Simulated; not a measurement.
## Single-point calculation of Al$_{24}$N$_{24}$F (charge −1) (part 1 of 2)

The run: single-point calculation of Al$_{24}$N$_{24}$F (defect cell, 49 atoms in the cell, total charge −1). Method and program: DFT PBE, scalar-relativistic, plane waves, PAW, spin-polarised.

The structure derives from an entry of the Crystallography Open Database.

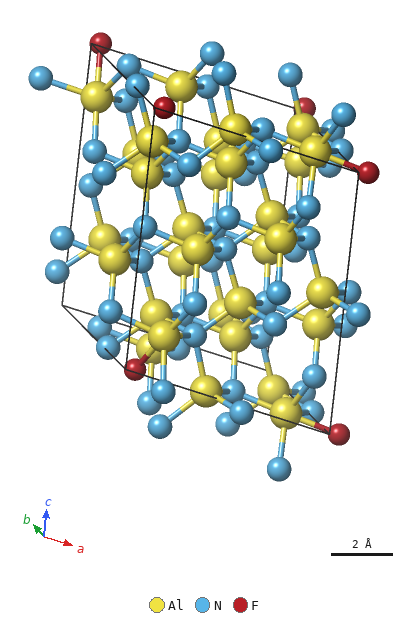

Figure 1. The input geometry (ball-and-stick view of the cell of the calculation, seen slightly off an axis; bonded neighbours outside the cell are drawn too). An atom can appear more than once, as a periodic image. Near neighbours in the periodic cell (some may lie outside the picture): Al has 1 F at 1.88 Å and 4 N at 1.90 to 2.02 Å; Al has 4 N at 1.84 to 1.92 Å; N has 4 Al at 1.84 to 2.02 Å; F has 3 Al at 1.88 Å.

Results in brief:

```csv
quantity,value
outcome,converged
electrons treated,200
free energy,−22978.4370 eV
Fermi energy,9.846 eV
gap on the k-point mesh,3.32 eV
net moment of the cell,0.00 μB
integrated absolute moment,0.00 μB
largest force (length of the vector),1.433 eV/Å
hardware,"4 threads of Arm Neoverse V1, 24 GiB of memory available, shared host"
wall time,3.5 min (CPU time 14 min)
peak memory,2.3 GiB
```

Remarks:

Warnings of the run: some starting moments were not kept. The cell is charged and computed with a neutralising background, so its energy and pressure depend on the cell and aren't those of a real crystal.

Input:
```yaml
crystal:
  lattice:
    - [-4.6695, 2.695937, 4.981]
    - [4.6695, -2.695937, 4.981]
    - [4.6695, 8.087811, -4.981]
  atoms:
    - { symbol: Al, position: [0.1664236995, 0.0062131346, 0.1663594837] }
    - { symbol: Al, position: [0.6693567131, 0.4992817649, 0.168804676] }
    - { symbol: Al, position: [0.4996295784, 0.8356662225, 0.3334886213] }
    - { symbol: Al, position: [0.0025075661, 0.3384251676, 0.3372640109] }
    - { symbol: Al, position: [0.8360858273, 0.6718390527, 0.5021293764] }
    - { symbol: Al, position: [0.33415418, 0.1699369997, 0.4983249761] }
    - { symbol: Al, position: [0.1663283863, 0.5023914934, 0.6669636067] }
    - { symbol: Al, position: [0.6654559705, 0.0014090353, 0.6631578628] }
    - { symbol: Al, position: [0.5007978943, 0.3307139014, 0.8316668899] }
    - { symbol: Al, position: [7.23783e-05, 0.8399688776, 0.8341745774] }
    - { symbol: Al, position: [0.8360905543, 0.1602816958, 0.0002244762] }
    - { symbol: Al, position: [0.3372707686, 0.6643045161, 0.0002551906] }
    - { symbol: Al, position: [0.2564579265, 0.4208145483, 0.1686500262] }
    - { symbol: Al, position: [0.746825229, 0.9184214373, 0.1701755791] }
    - { symbol: Al, position: [0.5931834544, 0.2556057302, 0.3390587715] }
    - { symbol: Al, position: [0.0836209269, 0.7518692736, 0.3319239618] }
    - { symbol: Al, position: [0.9194607917, 0.0854446729, 0.500989994] }
    - { symbol: Al, position: [0.4187235049, 0.5846946978, 0.4994812393] }
    - { symbol: Al, position: [0.2543957967, 0.9166964733, 0.6613565572] }
    - { symbol: Al, position: [0.7519136538, 0.4201474027, 0.6685469445] }
    - { symbol: Al, position: [0.5767456933, 0.7483682151, 0.8303060729] }
    - { symbol: Al, position: [0.0881339986, 0.2523160437, 0.8318204257] }
    - { symbol: Al, position: [0.9082022372, 0.5861461624, 0.0002848273] }
    - { symbol: Al, position: [0.4210411723, 0.0866506074, 0.000158507] }
    - { symbol: "N", position: [0.3760455423, 0.2008703428, 0.1748421291], spin: 0.2 }
    - { symbol: "N", position: [0.855918281, 0.6930166559, 0.167844686] }
    - { symbol: "N", position: [0.6917072011, 0.026512862, 0.3375202547] }
    - { symbol: "N", position: [0.1930998577, 0.5269780167, 0.333049107] }
    - { symbol: "N", position: [0.0259054307, 0.8599342075, 0.4985717695] }
    - { symbol: "N", position: [0.5275709568, 0.361605356, 0.5019178515] }
    - { symbol: "N", position: [0.354400606, 0.6891568132, 0.662935059] }
    - { symbol: "N", position: [0.8602424333, 0.1941385503, 0.6674253747] }
    - { symbol: "N", position: [0.6883926512, 0.525452124, 0.8326748333] }
    - { symbol: "N", position: [0.201509889, 0.026222948, 0.8255051816], spin: 0.2 }
    - { symbol: "N", position: [0.0297694786, 0.371389725, 0.0002294352], spin: 0.1 }
    - { symbol: "N", position: [0.5243622605, 0.8585979809, 0.0002663132] }
    - { symbol: "N", position: [0.4463761687, 0.6104660307, 0.1679619697] }
    - { symbol: "N", position: [0.9347294243, 0.1119825626, 0.1775050453] }
    - { symbol: "N", position: [0.7803930173, 0.4477843658, 0.3377934823] }
    - { symbol: "N", position: [0.2742338762, 0.9435432733, 0.3320835646] }
    - { symbol: "N", position: [0.1099709746, 0.2774573445, 0.5021577405] }
    - { symbol: "N", position: [0.6080609328, 0.775526281, 0.4983052893] }
    - { symbol: "N", position: [0.4428410995, 0.110230282, 0.6626709022] }
    - { symbol: "N", position: [0.9424142198, 0.6117420107, 0.6684189533] }
    - { symbol: "N", position: [0.757357384, 0.9346750989, 0.8229938196] }
    - { symbol: "N", position: [0.2786712824, 0.4427783779, 0.8325163891] }
    - { symbol: "N", position: [0.109869201, 0.7607227223, 0.0002786899], spin: 0.11 }
    - { symbol: "N", position: [0.6137841587, 0.2768514667, 0.0002584058] }
    - { symbol: F, position: [0.0660702801, 0.0645050983, 1.00017759], spin: 0.2 }
magnetization:
  spin_polarized: true
total_charge: -1
basis:
  ecutwfc: 420
  fft_grid_basis: typed
kpoints:
  mp_grid: { grid: [2, 2, 2] }
hamiltonian:
  xc: pbe
  pseudopotentials: { kind: paw }
scf:
  occupations: { method: gaussian, width: 0.05 }
output:
  forces: true
  stress: false
  eigenvalues: true
  bader: true
  write_density: true
  volumetric_format: npy
  populations: true
```

Launch command:
```bash
dft run input.yaml --threads 4 --pin off --max-ram 10240MiB --backend cpu --events-out ev --progress --plain --runs-dir out
```

Output:
```
Engine: dft, aarch64-unknown-linux-gnu
Pseudopotentials: kind: paw
Pseudopotential: Al, paw, valence charge 3, recommended cutoff 420 eV (normal), Al.paw
Pseudopotential: N, paw, valence charge 5, recommended cutoff 420 eV (normal), N.paw
Pseudopotential: F, paw, valence charge 7, recommended cutoff 420 eV (normal), F.paw
Functional definition: PBE
  parameter kappa = 0.804
  parameter beta = 0.06672455060314922
  exchange = pbe_x(kappa = kappa, mu = beta*pi^2/3)
  correlation = pbe_c(beta = beta)
Crystal: 49 atoms, lattice volume = 501.634 Å³
Basis set: ecut = 420 eV, 9797 PW (Γ), exchange–correlation on 100×100×144 points (8 copies of the dense FFT grid, shifted against one another)
Bands: 150, of which v1, the nominal top of the filled ones, is band 100 counted from 1 (99 counted from 0)
Symmetry: 1 space group operations
Space group: P1 (ITA 1), of the structure as read, at distance tolerance 7.9e-5 Å
Magnetic group: BNS 1.1 (UNI 1), of the structure as read, at distance tolerance 7.9e-5 Å
k-points: 8
Non-local potential: Al, projectors of the file, l = 0: 2, l = 1: 2, l = 2: 1
Non-local potential: N, projectors of the file, l = 0: 2, l = 1: 2, l = 2: 1
Non-local potential: F, projectors of the file, l = 0: 2, l = 1: 2, l = 2: 1
PAW form: soft (Blöchl's): semilocal exchange-correlation on the pseudo side does not see the compensation charge
PAW one-centre angular grid: Al, 110 points (default); XC on 64 Gauss nodes
PAW one-centre angular grid: N, 110 points (default); XC on 64 Gauss nodes
PAW one-centre angular grid: F, 110 points (default); XC on 64 Gauss nodes
Initial density: superposition of atomic densities (chi_scale 0.1, normalization cell, long waves kept (reshape's long-wave potential 0.70 eV rms))
Starting moments: Σ|m| = 0.81 μB on 5 of 49 sites
Initial wavefunctions: pseudopotential atomic-orbital guess
Functional: x = pbe(κ = 0.804, μ = 0.2195149727645171), c = pbe(β = 0.06672455060314922)
SCF iter   1: F=—  HF=-23021.618163 eV  |F-HF|=—  |Δ(HF+E_count)|=         —  Δρ=8.67e-2 (↑8.19e-2 ↓8.67e-2)  dr2=1.87e2  dr2_m=1.32e-1  M=0.514 μB ∫|m|=0.645 μB  β_m=0.30  ethr=3.10e-3  ⟨swp⟩=5.5  Hψ=10080  notcnv=0  defer=307
preconditioner: auto → Kerker (q_TF=auto, 2.341 Å⁻¹)  [metal: Δε(μ)=0.028 eV  Ē_g=14.177 eV  σ=0.050 eV  W_gap=0.30  n_scr=108 (ndim 8)  ℏωp=23.4 eV  f_vac=0.000  D(μ)=12.94/eV (n_scr^D=86)]
spin=Collinear: Kerker preconditioning applied to the charge; magnetization (m = ρ↑ − ρ↓) channel mixes plain (no charge-response kernel on spin).
SCF iter   2: F=—  HF=-22991.253680 eV  |F-HF|=—  |Δ(HF+E_count)|=    3.04e1  Δρ=4.03e-2 (↑3.89e-2 ↓4.03e-2)  dr2=4.41e1  dr2_m=9.04e-2  M=0.000 μB ∫|m|=0.163 μB  β_m=0.30  ethr=3.10e-3  ⟨swp⟩=3.7  Hψ=4821  notcnv=0  defer=686
preconditioner: auto → Resta (q_TF=auto, 2.341 Å⁻¹)  ε∞=3.9  [insulator: Δε(μ)=1.927 eV  Ē_g=13.819 eV  σ=0.050 eV  W_gap=1.00  n_scr=108 (ndim 8)  ℏωp=23.4 eV  f_vac=0.000  D(μ)=0.00/eV (n_scr^D=0)  ε∞_Penn≈3.9]
spin=Collinear: Resta preconditioning applied to the charge; magnetization (m = ρ↑ − ρ↓) channel mixes plain (no charge-response kernel on spin).
SCF iter   3: F=—  HF=-22980.935556 eV  |F-HF|=—  |Δ(HF+E_count)|=    1.03e1  Δρ=2.01e-2 (↑2.01e-2 ↓1.98e-2)  dr2=1.01e1  dr2_m=4.98e-2  M=0.000 μB ∫|m|=0.128 μB  β_m=0.30  ethr=3.10e-3  ⟨swp⟩=2.6  Hψ=4758  notcnv=0  defer=676
SCF iter   4: F=—  HF=-22979.103700 eV  |F-HF|=—  |Δ(HF+E_count)|=    1.83e0  Δρ=1.39e-2 (↑1.39e-2 ↓1.35e-2)  dr2=3.27e0  dr2_m=2.78e-2  M=0.000 μB ∫|m|=0.098 μB  β_m=0.30  ethr=3.10e-3  ⟨swp⟩=2.9  Hψ=3663  notcnv=0  defer=678
SCF iter   5: F=—  HF=-22978.432283 eV  |F-HF|=—  |Δ(HF+E_count)|=   6.71e-1  Δρ=3.97e-3 (↑2.78e-3 ↓3.97e-3)  dr2=1.14e-1  dr2_m=1.54e-2  M=0.000 μB ∫|m|=0.074 μB  β_m=0.30  ethr=1.64e-3  ⟨swp⟩=3.3  Hψ=3674  notcnv=0  defer=674
SCF iter   6: F=—  HF=-22978.430962 eV  |F-HF|=—  |Δ(HF+E_count)|=   1.32e-3  Δρ=2.43e-3 (↑1.96e-3 ↓2.43e-3)  dr2=4.54e-2  dr2_m=8.44e-3  M=0.000 μB ∫|m|=0.057 μB  β_m=0.30  ethr=5.72e-5  ⟨swp⟩=2.1  Hψ=3608  notcnv=0  defer=680
SCF iter   7: F=—  HF=-22978.434461 eV  |F-HF|=—  |Δ(HF+E_count)|=   3.50e-3  Δρ=1.48e-3 (↑1.48e-3 ↓7.88e-4)  dr2=6.16e-3  dr2_m=4.63e-3  M=0.000 μB ∫|m|=0.045 μB  β_m=0.30  ethr=2.27e-5  ⟨swp⟩=2.1  Hψ=3343  notcnv=0  defer=680
Mixer restart at iter 7: flushing history
spin-set hold released at iteration 7 (site moments contracting): the magnetisation degrees of freedom join the quasi-Newton model from the next iteration; the mixer history was flushed
SCF iter   8: F=—  HF=-22978.434872 eV  |F-HF|=—  |Δ(HF+E_count)|=   4.12e-4  Δρ=9.35e-4 (↑9.35e-4 ↓6.95e-4)  dr2=2.16e-3  dr2_m=2.56e-3  M=0.000 μB ∫|m|=0.036 μB  β_m=0.57  ethr=3.08e-6  ⟨swp⟩=2.0  Hψ=3311  notcnv=0  defer=680
SCF iter   9: F=—  HF=-22978.436515 eV  |F-HF|=—  |Δ(HF+E_count)|=   1.64e-3  Δρ=2.61e-4 (↑2.61e-4 ↓1.88e-4)  dr2=2.82e-4  dr2_m=1.73e-4  M=0.000 μB ∫|m|=0.013 μB  β_m=0.64  ethr=1.08e-6  ⟨swp⟩=2.0  Hψ=3101  notcnv=0  defer=680
SCF iter  10: F=—  HF=-22978.436723 eV  |F-HF|=—  |Δ(HF+E_count)|=   2.09e-4  Δρ=3.43e-5 (↑3.43e-5 ↓3.25e-5)  dr2=1.07e-5  dr2_m=3.01e-6  M=0.000 μB ∫|m|=0.002 μB  β_m=0.82  ethr=1.41e-7  ⟨swp⟩=2.0  Hψ=3189  notcnv=0  defer=680
SCF iter  11: F=—  HF=-22978.437038 eV  |F-HF|=—  |Δ(HF+E_count)|=   3.15e-4  Δρ=9.68e-6 (↑7.08e-6 ↓9.68e-6)  dr2=1.23e-6  dr2_m=2.83e-8  M=0.000 μB ∫|m|=0.000 μB  β_m=0.74  ethr=5.33e-9  ⟨swp⟩=2.0  Hψ=3866  notcnv=0  defer=681
SCF iter  12: F=—  HF=-22978.437038 eV  |F-HF|=—  |Δ(HF+E_count)|=   1.21e-7  Δρ=2.57e-6 (↑2.57e-6 ↓2.35e-6)  dr2=8.88e-8  dr2_m=7.41e-9  M=0.000 μB ∫|m|=0.000 μB  β_m=0.78  ethr=5.00e-11  ⟨swp⟩=15.7  Hψ=17010  notcnv=0
SCF iter  13: F=—  HF=-22978.437038 eV  |F-HF|=—  |Δ(HF+E_count)|=   1.92e-8  Δρ=6.94e-7 (↑5.65e-7 ↓6.94e-7)  dr2=5.48e-9  dr2_m=6.72e-10  M=0.000 μB ∫|m|=0.000 μB  β_m=0.89  ethr=4.44e-11  ⟨swp⟩=3.1  Hψ=5562  notcnv=0
SCF iter  14: F=-22978.437038 eV  HF=-22978.437038 eV  |F-HF|=1.61e-9  |Δ(HF+E_count)|=   3.38e-9  Δρ=3.48e-7 (↑3.26e-7 ↓3.48e-7)  dr2=2.15e-9  dr2_m=1.39e-11  M=0.000 μB ∫|m|=0.000 μB  ethr=2.74e-12  ⟨swp⟩=2.0  Hψ=4064  notcnv=0
SCF 1 converged in 14 iterations: F = -22978.437038 eV  dr2 = 2.15e-9
  greatest PAW one-centre occupation: 0.939 electrons in one spin orbital (limit 2), on the F atom at site 48 (counted from 0), in its partial waves of l = 0
```

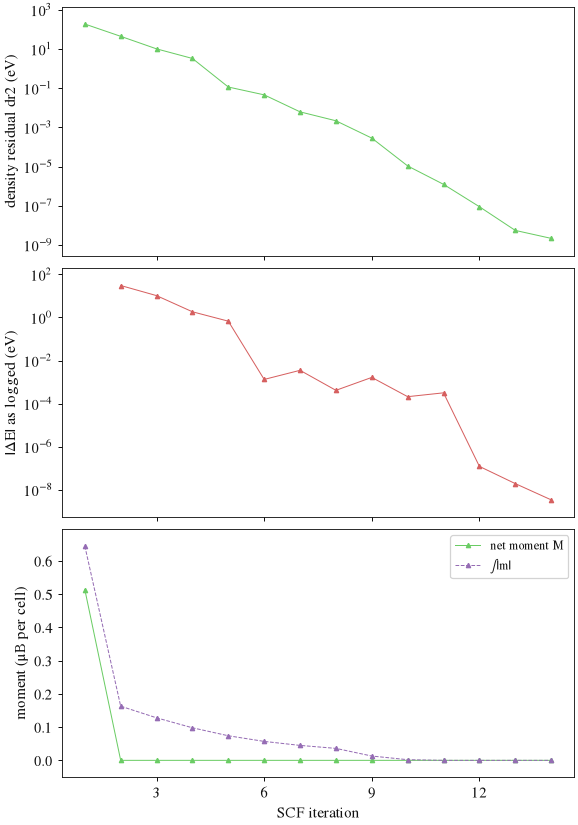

Figure 2. Convergence of the self-consistent field: density residual dr2, size of the energy change and magnetic moment against the SCF iteration. The residual falls at every step. The net moment goes from 0.5 to 0.0 μB per cell, and ∫|m| falls to zero.

```
WARN: the starting moments were not kept: the SCF closed with an absolute magnetisation of 6.4e-6 μB, where they sum to 0.81 μB in size (5 sites). That is at most 0.1 of that sum. Measured as dr2_m measures the in/out step, that magnetisation stands 3.9e-12 eV from none, at or under the dr2_threshold of 1.0e-7 eV: it is no larger than a step whose dr2_m would equal this threshold. The system may hold no moment; this SCF shows only that its start led to no more than that. To try another start: raise the starting moments (crystal.atoms[].spin, magnetization.per_species, magnetization.initial_magnetization, or on a non-collinear deck that types none of these the spinor_matrix: blocks that start its atoms; where the total moment is fixed, keep their sum and leave initial_magnetization as it is; typed ones take the place of any that the run laid by itself, positive ones on a crystal's lanthanoids without a Hubbard term where scf.initial_density.shell_occupations: [] is typed) or, if the notice of its spin-set hold's release reads "site moments contracting" or "site moments show no strong build", lengthen the hold (scf.mixing.spin_hold: { on: { confirm: 4 } }). Each may lead to a state that holds a moment. A second SCF, from the converged charge density, with the starting moments and any scf.initial_density.shell_occupations laid on it anew, would have followed, and was not run: the deck does not ask for one (magnetization.retry_lost_moments is false, the default). To let it run, set magnetization.retry_lost_moments: true and run the deck again, where that key's refused combinations let it; where memory then withholds it, that run's warning says so.
SCF converged after 14 iterations
Magnetization: 0.0000 μB (100.0000 up, 100.0000 down)
Absolute magnetization: 0.0000 μB (∫|ρ↑−ρ↓|, with the PAW one-centre terms)
Spin contamination: 0.0000 ħ² per cell (⟨S²⟩ above its minimum at these occupations)
Per-site moments (μB) at R_I (Å): [(5.501766967030363e-8, 0.7741985265796538), (-2.0821670316314296e-9, 0.7774160227303427), (-1.5298884909606153e-10, 0.7752599369101912), (6.741118339265298e-10, 0.7613368802567987), (-8.999802586795275e-10, 0.7728130622617968), (-9.985704909593497e-10, 0.772850017465442), (-2.845196374366465e-10, 0.7752066270985188), (6.509677532689189e-10, 0.7617008175005078), (-2.0062029212804943e-9, 0.7774467474631822), (5.487615329851848e-8, 0.7737988339314438), (3.5144686860277135e-8, 0.7752619231365516), (1.482040272893041e-8, 0.7688800157899799), (3.2671640036529865e-8, 0.7782493760296042), (3.396364564598129e-10, 0.7693441772289502), (3.026006322943768e-8, 0.7613177385870477), (-7.023341094252849e-10, 0.7771088558782477), (-9.330891669955336e-10, 0.7756643869481261), (-8.130291646754309e-10, 0.7756414129236221), (3.012019015450032e-8, 0.7610217628121473), (-5.577444070890353e-10, 0.7771474399691063), (3.3474948308129965e-10, 0.7695381239159681), (3.2426392948600815e-8, 0.7784972690063868), (2.9236345285675264e-8, 0.7719139769581561), (4.452571216355656e-8, 0.7803835618676516), (-6.97282861439732e-7, 0.7613177385870477), (2.1625895918146678e-8, 0.7719139769581561), (1.3057250360438897e-8, 0.775420917624083), (1.75929985627598e-8, 0.7782493760296042), (2.3230444515649577e-8, 0.7761825450416796), (2.3024716620033175e-8, 0.7762816896564512), (1.3256604230184129e-8, 0.7753294814870989), (1.7225974795290788e-8, 0.7784972690063868), (2.1502652292646107e-8, 0.7719865963732541), (-6.96432406103804e-7, 0.7610217628121473), (-3.2139340777996966e-7, 0.7721220727522157), (3.4748531492450233e-8, 0.7803835618676516), (1.9955476877278504e-8, 0.775959076166881), (4.015454449179501e-8, 0.7613368802567987), (2.022046349413626e-8, 0.7728130622617968), (1.4295460441336925e-8, 0.7787140018061917), (-1.1890460825904514e-9, 0.7752066270985188), (-1.3566685864643225e-9, 0.7752599369101912), (2.0558854812885306e-8, 0.772850017465442), (1.4983132850877608e-8, 0.7786387613363625), (4.114647814838719e-8, 0.7617008175005078), (2.0020489949700514e-8, 0.7760114698520827), (-3.735497008360371e-7, 0.7688800157899799), (3.892552144115449e-8, 0.7809561009919233), (-5.101420806133733e-7, 0.7737988339314438)]
Free energy (F): -22978.437038 eV
Harris-Foulkes:  -22978.437038 eV  (|F-HF|=1.61e-9)
Internal energy: -22978.437038 eV  (E = F + TS)
E sigma→0 (E₀):  -22978.437038 eV
Fermi energy:    9.846222 eV
--- Per-component energies (eV) ---
  E_band       = 382.789884
  E_kinetic    = 4066.615679
  E_local      = -6147.768065  (includes V_loc(G=0)·N_el)
  E_nonlocal   = 1408.505652
  E_hartree    = 2198.044474
  E_xc         = -2538.401846
  E_vxc        = -2712.587201  (∫ρ·V_xc dr)
  E_paw        = -14487.730607  (= ΣΔE_a)
  E_vpaw       = -628.068595  (= ΣTr[D̂ρ^β])
  E_aug_tail   = 0.004475  (compensation charges beyond the density's cutoff)
  E_ewald      = -7477.706801
  E_smearing   = -0.000000  (= −TS)
  E_closure    = 0.000000  (closes the sum)
  E_deformation_potential = -17.344060  (in the stress; not in F)
  Σ components = -22978.437038   (vs F -22978.437038, Δ=0.00e0)
```
